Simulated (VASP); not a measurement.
# SnAs: structure and properties in VASP

How well does PBEsol reproduce what experiment finds for SnAs? The cell is relaxed first, and properties follow on it. The steps: full relaxation (PBEsol), second relaxation, single point with fields (PBEsol), band structure (PBEsol), total and projected DOS (PBEsol), zone-centre phonons (PBEsol), core levels (PBEsol) and bands along the symmetry lines (PBEsol + SOC). The start is a computed cell from the Materials Project.

Program: VASP 6.6.1. Level of theory: PBEsol; plane waves and PAW (Sn_d, As), in the first sound run; inputs show where later runs differ. Results are calculated unless marked as measured.

**What experiment says.**

“Detailed magneto-heat capacity analysis of SnAs topological superconductor” (2022, arxiv:2202.10664) reports for SnAs, NaCl-type (rock salt), by powder XRD, Rietveld refinement (crystal grown by two-step solid state reaction): lattice constant a (cubic a) 5.721 Å [measurement temperature not stated, presumably room temperature].

**1. The starting structure**

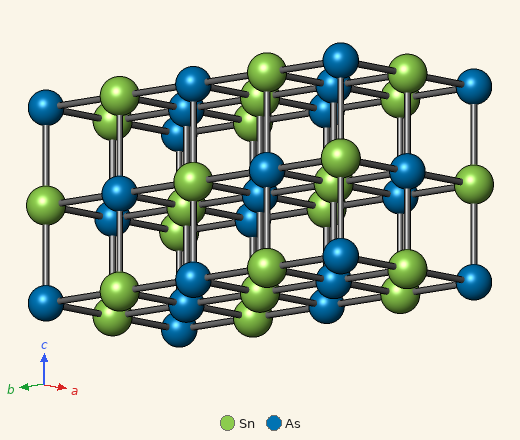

The cell as given, from a free direction (tin green, arsenic blue). 1×2×1 cells are drawn. This picture shows the conventional cell, with its axes. Some periodic images of atoms are drawn too.

Structure file:

```xyz
2
Lattice="0.0000 2.8769 2.8769 2.8769 0.0000 2.8769 2.8769 2.8769 0.0000" Properties=species:S:1:pos:R:3 pbc="T T T"
Sn    2.8769    2.8769    2.8769
As    0.0000    0.0000    0.0000
```

**2. Full relaxation (PBEsol)**

Properties are meant for the cell that this level of theory prefers, so cell and atoms are relaxed first (ISIF = 3) until forces and stress are small; EDIFFG sets the threshold. PBEsol restores the gradient expansion of exchange and is tuned for the cells of solids.

File INCAR:

```
SYSTEM = SnAs
PREC = Accurate
ENCUT = 400
EDIFF = 1E-06
NELM = 100
ISMEAR = 0
SIGMA = 0.05
LREAL = .FALSE.
ALGO = Normal
GGA = PS
NBANDS = 15
LORBIT = 11
LWAVE = .FALSE.
LCHARG = .FALSE.
KPAR = 2
IBRION = 2
NSW = 60
ISIF = 3
EDIFFG = -0.01
```

File POSCAR:

```
SnAs
1.0
    0.0000000000      2.8768709376      2.8768709376
    2.8768709376      0.0000000000      2.8768709376
    2.8768709376      2.8768709376      0.0000000000
Sn As
1 1
Direct
    0.5000000000      0.5000000000      0.5000000000
    0.0000000000      0.0000000000      0.0000000000
```

File KPOINTS:

```
Automatic mesh
0
Gamma
7 7 7
0 0 0
```

PAW data sets: Sn_d and As (PBE family, release 64).

Run with:

```
$ mpirun -np 2 vasp_std
```

Log:

```text
[banner, memory and clock lines left out]
running    2 mpi-ranks, on    1 nodes
 distrk:  each k-point on    1 cores,    2 groups
 distr:  one band on    1 cores,    1 groups

 POSCAR found type information on POSCAR SnAs
 POSCAR found :  2 types and       2 ions
|                                                                             |
|               ----> ADVICE to this user running VASP <----                  |
|                                                                             |
|     You enforced a specific xc type in the INCAR file but a different       |
|     [... a line on the potential file left out ...]
|     I HOPE YOU KNOW WHAT YOU ARE DOING!                                     |
|                                                                             |

 LDA part: xc-table for (Slater+PW92), standard interpolation
 POSCAR, INCAR and KPOINTS ok, starting setup
 FFT: planning ... GRIDC
 FFT: planning ... GRID_SOFT
 FFT: planning ... GRID
 WAVECAR not read
 entering main loop
       N       E                     dE             d eps       ncg     rms          rms(c)
DAV:   1     0.980251653980E+02    0.98025E+02   -0.83633E+03   607   0.137E+03
DAV:   2    -0.212225938942E+01   -0.10015E+03   -0.97952E+02   649   0.325E+02
DAV:   3    -0.944496836724E+01   -0.73227E+01   -0.72969E+01   754   0.786E+01
DAV:   4    -0.960259118518E+01   -0.15762E+00   -0.15758E+00   677   0.126E+01
DAV:   5    -0.960706495315E+01   -0.44738E-02   -0.44737E-02   857   0.211E+00    0.266E+00
DAV:   6    -0.950659492622E+01    0.10047E+00   -0.18715E-01   891   0.474E+00    0.156E+00
DAV:   7    -0.949824749684E+01    0.83474E-02   -0.45978E-02   826   0.176E+00    0.507E-01
DAV:   8    -0.949732295643E+01    0.92454E-03   -0.45764E-03   733   0.761E-01    0.695E-02
DAV:   9    -0.949728718811E+01    0.35768E-04   -0.54049E-04   808   0.271E-01    0.560E-02
DAV:  10    -0.949728525453E+01    0.19336E-05   -0.43982E-05   727   0.517E-02    0.291E-02
DAV:  11    -0.949728214444E+01    0.31101E-05   -0.17630E-05   901   0.453E-02    0.300E-03
DAV:  12    -0.949728216584E+01   -0.21402E-07   -0.13154E-06   561   0.801E-03
   1 F= -.94972822E+01 E0= -.94960962E+01  d E =-.949728E+01
 curvature:   0.00 expect dE= 0.000E+00 dE for cont linesearch  0.000E+00
 trial: gam= 0.00000 g(F)=  0.208E-58 g(S)=  0.991E-02 ort = 0.000E+00 (trialstep = 0.100E+01)
 search vector abs. value=  0.991E-02
 bond charge predicted
       N       E                     dE             d eps       ncg     rms          rms(c)
DAV:   1    -0.961463728307E+01   -0.11736E+00   -0.23416E+00   740   0.251E+01    0.186E+00
DAV:   2    -0.952310840972E+01    0.91529E-01   -0.14794E-01   740   0.716E+00    0.825E-01
DAV:   3    -0.950097251402E+01    0.22136E-01   -0.59469E-02   747   0.415E+00    0.122E-01
DAV:   4    -0.950046675111E+01    0.50576E-03   -0.22531E-03   621   0.508E-01    0.623E-02
DAV:   5    -0.950022623947E+01    0.24051E-03   -0.17663E-04   835   0.127E-01    0.129E-02
DAV:   6    -0.950021996408E+01    0.62754E-05   -0.15646E-05   761   0.577E-02    0.623E-03
DAV:   7    -0.950021980668E+01    0.15740E-06   -0.12282E-06   385   0.112E-02
   2 F= -.95002198E+01 E0= -.94989837E+01  d E =-.293764E-02
 trial-energy change:   -0.002938  1 .order   -0.003059   -0.009915    0.003796
 step:   0.7122(harm=  0.7231)  dis= 0.00000  next Energy=    -9.500769 (dE=-0.349E-02)
 bond charge predicted
       N       E                     dE             d eps       ncg     rms          rms(c)
DAV:   1    -0.951022108013E+01   -0.10001E-01   -0.20064E-01   747   0.768E+00    0.529E-01
DAV:   2    -0.950274157263E+01    0.74795E-02   -0.11847E-02   740   0.198E+00    0.238E-01
DAV:   3    -0.950086607236E+01    0.18755E-02   -0.52448E-03   747   0.122E+00    0.334E-02
DAV:   4    -0.950081823738E+01    0.47835E-04   -0.19767E-04   670   0.158E-01    0.168E-02
DAV:   5    -0.950079345358E+01    0.24784E-04   -0.14301E-05   907   0.345E-02    0.446E-03
DAV:   6    -0.950079178613E+01    0.16674E-05   -0.27302E-06   572   0.277E-02    0.172E-03
DAV:   7    -0.950079162110E+01    0.16503E-06   -0.15031E-07   342   0.484E-03
   3 F= -.95007916E+01 E0= -.94994920E+01  d E =-.350946E-02
 curvature:  -0.36 expect dE=-0.695E-07 dE for cont linesearch -0.695E-07
 trial: gam= 0.00000 g(F)=  0.104E-57 g(S)=  0.193E-06 ort =-0.437E-04 (trialstep = 0.942E+00)
 search vector abs. value=  0.193E-06
 reached required accuracy - stopping structural energy minimisation
```

Elapsed: 12 s, on 2 MPI ranks of Intel Xeon Platinum 8259CL at 2.50GHz (Skylake/Cascade Lake), shared host; peak memory 0.29 GiB.

Lines that name or quote the potential files are left out of all logs, and their timing lines are given in words.

Parts of OUTCAR (step 2):

```text
ion  position               nearest neighbor table
   1  0.500  0.500  0.500-   2 2.88   2 2.88   2 2.88   2 2.88   2 2.88   2 2.88
   2  0.000  0.000  0.000-   1 2.88   1 2.88   1 2.88   1 2.88   1 2.88   1 2.88

  LATTYP: Found a face centered cubic cell.
 ALAT       =     5.7537418752

 Subroutine GETGRP returns: Found 48 space group operations
 (whereof 48 operations were pure point group operations)

The static configuration has the point symmetry O_h .

 Found     20 irreducible k-points:

   k-points           NKPTS =     20   k-points in BZ     NKDIM =     20   number of bands    NBANDS=     15

   dimension x,y,z NGX =    28 NGY =   28 NGZ =   28
   dimension x,y,z NGXF=    56 NGYF=   56 NGZF=   56

   ENCUT  =  400.0 eV  29.40 Ry    5.42 a.u.   6.63  6.63  6.63*2*pi/ulx,y,z

   NELECT =      19.0000    total number of electrons

 k-points in reciprocal lattice and weights: Automatic mesh
   0.00000000  0.00000000  0.00000000       0.003
   0.14285714  0.00000000  0.00000000       0.023
   0.28571429  0.00000000  0.00000000       0.023
   0.42857143  0.00000000  0.00000000       0.023
   0.14285714  0.14285714  0.00000000       0.017
   0.28571429  0.14285714  0.00000000       0.070
   0.42857143  0.14285714  0.00000000       0.070
  -0.42857143  0.14285714  0.00000000       0.070
  -0.28571429  0.14285714  0.00000000       0.070
[...]
-0.42857143  0.42857143  0.14285714       0.070
  -0.28571429  0.42857143  0.14285714       0.070

 average (electrostatic) potential at core
       1 -99.9054       2 -47.4593

 E-fermi :   6.9580

 k-point     1 :       0.0000    0.0000    0.0000
  band No.  band energies     occupation
    ...
      6      -6.2629      2.00000
      7       4.2984      2.00000
      8       5.8616      2.00000
      9       5.8616      2.00000
     10       5.8616      2.00000
     11      12.4358      0.00000
     12      12.4358      0.00000
     13      12.4358      0.00000
     14      12.9519      0.00000
     15      12.9519      0.00000

 k-point     2 :       0.1429    0.0000    0.0000
  band No.  band energies     occupation
    ...
      6      -6.0183      2.00000
      7       2.6997      2.00000
      8       5.8911      2.00000
      9       5.8911      2.00000
     10       6.9687      0.76231
     11      11.1956      0.00000
     12      11.1956      0.00000
     13      11.2874      0.00000
     14      12.9694      0.00000
     15      13.5126      0.00000

 k-point     3 :       0.2857    0.0000    0.0000
  band No.  band energies     occupation
    ...
      5     -14.4698      2.00000
      6      -5.3168      2.00000
      7       0.5134      2.00000
      8       6.0310      2.00000
      9       6.0310      2.00000
     10       7.6806      0.00000
     11       9.5626      0.00000
     12       9.5626      0.00000
     13      10.0981      0.00000
     14      13.8375      0.00000
    ...

  Total        0.0016315      0.0016315      0.0016315      0.0000000     -0.0000000     -0.0000000
  in kB        0.0559533      0.0559533      0.0559533      0.0000000     -0.0000000     -0.0000000
  external PRESSURE =       0.0559533 kB  Pullay stress =       0.0000000 kB

  energy-cutoff  :      400.00
  volume of cell :       46.72
      direct lattice vectors                 reciprocal lattice vectors
     0.000000000  2.858576716  2.858576716    -0.174912220  0.174912220  0.174912220
     2.858576716  0.000000000  2.858576716     0.174912220 -0.174912220  0.174912220
     2.858576716  2.858576716  0.000000000     0.174912220  0.174912220 -0.174912220

 POSITION                                       TOTAL-FORCE (eV/Angst)
 -----------------------------------------------------------------------------------
      2.85858      2.85858      2.85858         0.000000     -0.000000      0.000000
      0.00000      0.00000      0.00000        -0.000000      0.000000     -0.000000
 -----------------------------------------------------------------------------------
    total drift:                                0.000000      0.000000      0.000000

  FREE ENERGIE OF THE ION-ELECTRON SYSTEM (eV)
  ---------------------------------------------------
  free  energy   TOTEN  =        -9.5007916211 eV

  energy  without entropy=       -9.4981924034  energy(sigma->0) =       -9.49949201

 reached required accuracy - stopping structural energy minimisation

 total charge
# of ion       s       p       d       tot
------------------------------------------
    1        1.224   0.950  10.016  12.190
    2        1.266   1.441   0.034   2.741
--------------------------------------------------
tot          2.491   2.391  10.050  14.932

[... 3 further parts left out ...]
```

This run has no spin polarisation. Its electron count is odd, so without a moment it is a metal by construction. The k-mesh is coarse for a metal. The PAW data sets were made with PBE, which is usual practice but a small mismatch for other functionals. The run keeps the 48 symmetry operations of its start, so it cannot find a distortion of lower symmetry.

Step by step:

```
step  energy less that of the first step (eV)  largest force (eV/Å)  pressure (GPa)  volume (Å³)
   1                                   0.0000                0.0000           -1.25        47.62
   2                                  -0.0029                0.0000            0.49        46.36
   3                                  -0.0035                0.0000            0.01        46.72
```

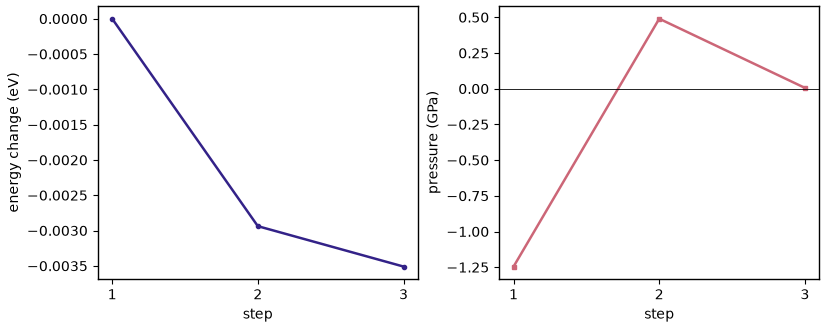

Energy and pressure along the relaxation.

```
conventional cell, symmetrised  before  after  change
                         a (Å)   5.754  5.717  -0.6 %
                         b (Å)   5.754  5.717  -0.6 %
                         c (Å)   5.754  5.717  -0.6 %
              volume (Å³/atom)   23.81  23.36  -1.9 %
```

Final coordinates:

```
Sn As
1.0
     0.00000    2.85858    2.85858
     2.85858    0.00000    2.85858
     2.85858    2.85858    0.00000
Sn As
1 1
Direct
  0.50000 0.50000 0.50000
  0.00000 0.00000 0.00000
```

This step gave:

```yaml
electrons: 19
bands: 15
irreducible_k_points: 20
symmetry_operations: 48
free_energy_toten: -9.501 eV
energy_at_zero_smearing: -9.499 eV
fermi_energy: 6.958 eV
pressure: 0.005595 GPa
metallic: yes
scf_cycles_over_all_ionic_steps: 26
```

It ends with forces that vanish by symmetry and a pressure of 0.01 GPa.

**3. Second relaxation**

The basis stayed that of the start cell while the cell moved. A rerun from the cell reached resets it; the error of the finite cutoff stays.

INCAR is that of step 2.

File POSCAR:

```
SnAs
1.0
    0.0000000000      2.8585767156      2.8585767156
    2.8585767156      0.0000000000      2.8585767156
    2.8585767156      2.8585767156      0.0000000000
Sn As
1 1
Direct
    0.5000000000      0.5000000000      0.5000000000
    0.0000000000      0.0000000000      0.0000000000
```

KPOINTS is that of step 2.

Run with:

```
$ mpirun -np 2 vasp_std
```

Log:

```text
[banner, memory and clock lines left out]
running    2 mpi-ranks, on    1 nodes
 distrk:  each k-point on    1 cores,    2 groups
 distr:  one band on    1 cores,    1 groups

 POSCAR found type information on POSCAR SnAs
 POSCAR found :  2 types and       2 ions
 [... a notice as in an earlier step ...]

 LDA part: xc-table for (Slater+PW92), standard interpolation
 POSCAR, INCAR and KPOINTS ok, starting setup
 FFT: planning ... GRIDC
 FFT: planning ... GRID_SOFT
 FFT: planning ... GRID
 WAVECAR not read
 entering main loop
       N       E                     dE             d eps       ncg     rms          rms(c)
DAV:   1     0.977468110711E+02    0.97747E+02   -0.83620E+03   600   0.140E+03
DAV:   2    -0.222006715594E+01   -0.99967E+02   -0.97455E+02   656   0.321E+02
DAV:   3    -0.946393704545E+01   -0.72439E+01   -0.71239E+01   782   0.772E+01
DAV:   4    -0.960686456189E+01   -0.14293E+00   -0.14291E+00   670   0.123E+01
DAV:   5    -0.961101357891E+01   -0.41490E-02   -0.41490E-02   811   0.202E+00    0.275E+00
DAV:   6    -0.951013508970E+01    0.10088E+00   -0.18420E-01   875   0.477E+00    0.161E+00
DAV:   7    -0.950157059017E+01    0.85645E-02   -0.44245E-02   819   0.176E+00    0.518E-01
DAV:   8    -0.950052130982E+01    0.10493E-02   -0.42537E-03   754   0.730E-01    0.701E-02
DAV:   9    -0.950049210300E+01    0.29207E-04   -0.44897E-04   786   0.248E-01    0.570E-02
DAV:  10    -0.950049152208E+01    0.58092E-06   -0.37061E-05   705   0.458E-02    0.290E-02
DAV:  11    -0.950048860785E+01    0.29142E-05   -0.14593E-05   887   0.426E-02    0.269E-03
DAV:  12    -0.950048858559E+01    0.22265E-07   -0.10725E-06   550   0.738E-03
   1 F= -.95004886E+01 E0= -.94991888E+01  d E =-.950049E+01
 curvature:   0.00 expect dE= 0.000E+00 dE for cont linesearch  0.000E+00
 trial: gam= 0.00000 g(F)=  0.674E-58 g(S)=  0.729E-05 ort = 0.000E+00 (trialstep = 0.100E+01)
 search vector abs. value=  0.729E-05
 reached required accuracy - stopping structural energy minimisation
```

It took 5.6 s on 2 MPI ranks; peak memory 0.29 GiB.

From OUTCAR (step 3):

```text
  LATTYP: Found a face centered cubic cell.
 ALAT       =     5.7171534312

The static configuration has the point symmetry O_h .

 Found     20 irreducible k-points:

   ENCUT  =  400.0 eV  29.40 Ry    5.42 a.u.   6.59  6.59  6.59*2*pi/ulx,y,z

   NELECT =      19.0000    total number of electrons

 E-fermi :   6.9580

 k-point     1 :       0.0000    0.0000    0.0000
  band No.  band energies     occupation
    ...
      6      -6.2629      2.00000
      7       4.2984      2.00000
      8       5.8616      2.00000
      9       5.8616      2.00000
     10       5.8616      2.00000
     11      12.4359      0.00000
     12      12.4359      0.00000
     13      12.4359      0.00000
     14      12.9520      0.00000
     15      12.9520      0.00000

 k-point     2 :       0.1429    0.0000    0.0000
  band No.  band energies     occupation
    ...
      6      -6.0184      2.00000
      7       2.6997      2.00000
      8       5.8910      2.00000
      9       5.8910      2.00000
     10       6.9687      0.76363
     11      11.1957      0.00000
     12      11.1957      0.00000
     13      11.2875      0.00000
     14      12.9695      0.00000
     15      13.5127      0.00000

  Total       -0.0100379     -0.0100379     -0.0100379      0.0000000      0.0000000      0.0000000
  in kB       -0.3442505     -0.3442505     -0.3442505      0.0000000      0.0000000      0.0000000
  external PRESSURE =      -0.3442505 kB  Pullay stress =       0.0000000 kB

 POSITION                                       TOTAL-FORCE (eV/Angst)
 -----------------------------------------------------------------------------------
      2.85858      2.85858      2.85858         0.000000      0.000000      0.000000
      0.00000      0.00000      0.00000        -0.000000     -0.000000     -0.000000
 -----------------------------------------------------------------------------------
    total drift:                                0.000000      0.000000      0.000000

  FREE ENERGIE OF THE ION-ELECTRON SYSTEM (eV)
  ---------------------------------------------------
  free  energy   TOTEN  =        -9.5004885856 eV

  energy  without entropy=       -9.4978891031  energy(sigma->0) =       -9.49918884

 total charge
# of ion       s       p       d       tot
------------------------------------------
    1        1.224   0.950  10.016  12.190
    2        1.266   1.441   0.034   2.742
--------------------------------------------------
tot          2.491   2.391  10.050  14.932

[... 6 parts as in an earlier step ...]

[... 6 further parts left out ...]
```

Little changed from the start: no atom moved by 0.005 Å and no cell edge by 0.1 %.

Numbers from this step:

```yaml
free_energy_toten: -9.500 eV
pressure: -0.03443 GPa
scf_cycles_over_all_ionic_steps: 12
```

It ends with forces that vanish by symmetry and a pressure of -0.03 GPa. The volume moved by under 0.01 %: the run met its threshold at the first step.

(Part 1 of 4 ends here.)

[Lines on the potential files, build, host, timing and source positions are cut from VASP's logs without a mark.]

[Logs are printed without paths, hosts, clocks, repeated set-up lines and the standing remarks that a program may print on its own settings, such as how far it seeks lower states.]

[Hosts, paths, dates, database ids (printed as entryN), source tags and the programs' standing remarks are cut or masked in the printed files.]

[A measured line is paired with the nearest computed mode of its activity, which favours agreement.]

[In band tables of VASP the shares of atoms and orbitals are scaled to a sum of 1 inside the atoms' spheres.]
